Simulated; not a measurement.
# SiH4S (triplet): one geometry, many settings at distance Si1–H5 along a hydrogen transfer = 1.956 Å

What do other methods and options give for SiH4S (triplet) at this geometry, and how long do they take?

Computed with an electronic-structure code, Gaussian basis. Level: the settings change from run to run.

11 further runs of the same task are left out: 1 for a mislabelled method, 7 that didn't finish, 3 set aside as unsound or not needed.

### Step 1. What is computed

The geometry derives from fragments relaxed apart (PBE0/def2-TZVP) and kept rigid, so it is no stationary point. A hydrogen atom is moved between rigid fragments.

6 atoms, charge 0, spin multiplicity 3.

Atoms are counted from 1 here; the program's logs count them from 0.

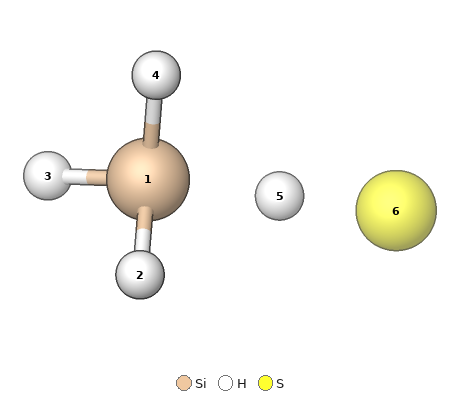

The geometry (silicon light orange, hydrogen white, sulfur yellow); atoms are numbered from 1 in the order of the file.

### Step 2. HF/def2-SVP

Contents of in.yaml:

```yaml
crystal:
  periodic: [false, false, false]
  atoms:
    - {symbol: Si, position_ang: [-1.850901, 0.000000, 0.000000]}
    - {symbol: H, position_ang: [-2.345772, 1.399708, 0.000001]}
    - {symbol: H, position_ang: [-2.345772, -0.699854, 1.212183]}
    - {symbol: H, position_ang: [-2.345772, -0.699854, -1.212182]}
    - {symbol: H, position_ang: [0.105099, 0.000000, 0.000000]}
    - {symbol: S, position_ang: [1.839099, 0.000000, 0.000000]}
basis:
  gaussian: {orbitals: def2-SVP}
magnetization: {spin_polarized: false, initial_magnetization: 2}
hamiltonian: {xc: hf}
output: {orbitals: {seedname: orbitals}}
```

Launch:

```console
$ dft run in.yaml --threads 1 --pin off --events-out ev --progress --plain --max-ram 2393MiB
```

Log:

```text
Functional definition: HF
  name "HF"
  cite "Fock, Z. Phys. 61, 126 (1930) doi:10.1007/BF01340294"
  parent pbe
  exchange = exact_x
  correlation = 0
538 factors; integrals over basis functions are off by at most 1.3e-3 eV
mean field evaluation 1: about -18733.0386 eV, gradient 1.1e1 eV
mean field evaluation 2: about -18733.0398 eV, gradient 1.1e1 eV
mean field evaluation 4: about -18733.8570 eV, gradient 1.5e0 eV
mean field evaluation 8: about -18733.8897 eV, gradient 2.2e-1 eV
mean field evaluation 16: about -18733.8939 eV, gradient 1.0e-5 eV
mean field evaluation 32: about -18733.8939 eV, gradient 4.1e-6 eV
mean field evaluation 64: about -18733.7719 eV, gradient 7.6e-1 eV
mean field evaluation 96: about -18733.8841 eV, gradient 3.2e-1 eV
mean field evaluation 128: about -18733.8939 eV, gradient 2.8e-4 eV
mean field -18733.89391818 eV, -688.4579032038 hartree, gradient 1.9e-6 eV, S^2 2.000000; 7 other end points of the search recorded, 0 dependent functions left out
reference -18733.89391818 eV, -688.4579032038 hartree; 18, 16 occupied and 38, 40 virtual orbitals, 538 factors
Total energy: -18733.89391818 eV, -688.4579032038 hartree
```

It took 1.5 s on 1 thread of Arm Neoverse V2, shared host.

### Step 3. MP2 on ROHF/cc-pVDZ

in.yaml, as its differences from that of step 2:

```diff
@@ -10,5 +10,5 @@
 basis:
-  gaussian: {orbitals: def2-SVP}
+  gaussian: {orbitals: cc-pVDZ}
 magnetization: {spin_polarized: false, initial_magnetization: 2}
-hamiltonian: {xc: hf}
-output: {orbitals: {seedname: orbitals}}
+correlation: {method: mp2, electrons: valence}
+scf: {lower_state_search: off}
```

The command is unchanged.

Log, cut to the lines that bear on the results:

```text
Functional definition: HF
  name "HF"
  cite "Fock, Z. Phys. 61, 126 (1930) doi:10.1007/BF01340294"
  parent pbe
[...]
549 factors; integrals over basis functions are off by at most 1.3e-3 eV
[...]
mean field -18739.90916017 eV, -688.6789592698 hartree, gradient 2.6e-6 eV, S^2 2.000000; 0 other end points of the search recorded, 0 dependent functions left out
10 core orbitals not correlated: weight in the atoms' cores, before any rotation towards them, 1.000 or more for the frozen orbitals, at most 0.000 for the correlated occupied ones
reference -18739.90916017 eV, -688.6789592698 hartree; 8, 6 occupied and 38, 40 virtual orbitals, 549 factors
second order -6.02225462 eV of doubles, -0.16015267 eV of singles
Total energy: -18746.09156747 eV, -688.9061585472 hartree
Checks for a lower state left out: stability, starts, cluster_reference, orbital_swaps, neighbouring_geometries, increment
```

Wall time 0.39 s (1 thread of Arm Neoverse V2, shared host).

### Step 4. CCSDT(Q)/STO-3G

in.yaml, as its differences from that of step 3:

```diff
@@ -10,5 +10,6 @@
 basis:
-  gaussian: {orbitals: cc-pVDZ}
-magnetization: {spin_polarized: false, initial_magnetization: 2}
-correlation: {method: mp2, electrons: valence}
-scf: {lower_state_search: off}
+  gaussian: {orbitals: STO-3G}
+magnetization: {spin_polarized: true, initial_magnetization: 2}
+hamiltonian: {xc: {name: r2SCAN}}
+correlation: {method: ccsdt_q, electrons: outside_noble_gas}
+output: {forces: true}
```

Same command.

Log, cut to the lines that bear on the results:

```text
Functional definition: r2SCAN
  name "r2SCAN"
  cite "Furness, Kaplan, Ning, Perdew & Sun, J. Phys. Chem. Lett. 11, 8208 (2020) doi:10.1021/acs.jpclett.0c02405"
  cite "Furness, Kaplan, Ning, Perdew & Sun, J. Phys. Chem. Lett. 11, 9248 (2020) doi:10.1021/acs.jpclett.0c03077"
  parent r2scan
[...]
356 factors; integrals over basis functions are off by at most 3.1e-8 eV
[...]
mean field -18561.21984007 eV, -682.1122478758 hartree, gradient 1.1e-10 eV, S^2 2.013378; 8 other end points of the search recorded, 0 dependent functions left out
10 core orbitals not correlated: weight in the atoms' cores, before any rotation towards them, 0.999 or more for the frozen orbitals, at most 0.000 for the correlated occupied ones
reference -18529.67339286 eV, -680.9529373237 hartree; 8, 6 occupied and 4, 6 virtual orbitals, 356 factors
second order -1.55262970 eV of doubles, -0.12808514 eV of singles
cycle   1  -2.20954432 eV  change   -5.3e-1 eV  update   7.0e-2
[...]
cycle   6  -2.58330920 eV  change   -1.8e-9 eV  update  8.4e-10
perturbative correction -0.00069477 eV, -0.0000255324 hartree
[...]
Total energy: -18532.25739683 eV, -681.0478977181 hartree
Atom 0 at    -1.850901     0.000000     0.000000 Å, force     1.857374    -0.000712    -0.000000 eV/Å
Atom 1 at    -2.345772     1.399708     0.000001 Å, force     0.230365    -0.773961    -0.000000 eV/Å
Atom 2 at    -2.345772    -0.699854     1.212183 Å, force     0.228630     0.386998    -0.671386 eV/Å
Atom 3 at    -2.345772    -0.699854    -1.212182 Å, force     0.228630     0.386998     0.671386 eV/Å
Atom 4 at     0.105099     0.000000     0.000000 Å, force    -1.424382     0.000033     0.000000 eV/Å
Atom 5 at     1.839099     0.000000     0.000000 Å, force    -1.120618     0.000645     0.000000 eV/Å
Dipole moment:    -0.017386    -0.000127     0.000000 e Å
```

Wall time 36 s (1 thread of Arm Neoverse V2, shared host); peak memory 0.37 GiB.

From the report: ⟨S²⟩ of the determinant 2.013 (pure triplet: 2.00); correlation -2.5840 eV; T1 0.016; largest double amplitude 0.15. The orbitals are Kohn-Sham ones, so correlation energy and T1 don't compare with those on Hartree-Fock orbitals.

### Step 5. The runs in one table

Where basis and cores are those of an earlier UCCSDT(Q)/cc-pVDZ run (-18747.5938 eV), and the state is the same kind, the miss against it is given.

```csv
level,correlated,functions,energy (eV),from UCCSDT(Q) (meV),time
HF/def2-SVP,,56,-18733.8939,,1.5 s
MP2 on ROHF/cc-pVDZ,valence,56,-18746.0916,1502.2,0.39 s
CCSDT(Q)/STO-3G (on r2SCAN orbitals),outside noble gas,22,-18532.2574,,36 s
```

### Step 6. Results

| quantity | value |
| --- | --- |
| runs | 3 |
| quickest | MP2 on ROHF/cc-pVDZ, 0.39 s |
| slowest | CCSDT(Q)/STO-3G (on r2SCAN orbitals), 36 s |

**Reading.** Total energies in different bases, with other cores or another treatment of relativity can't be set against each other. CCSDT(Q)/STO-3G (on r2SCAN orbitals) took 92 times as long as MP2 on ROHF/cc-pVDZ; the jobs differ in more than the method.
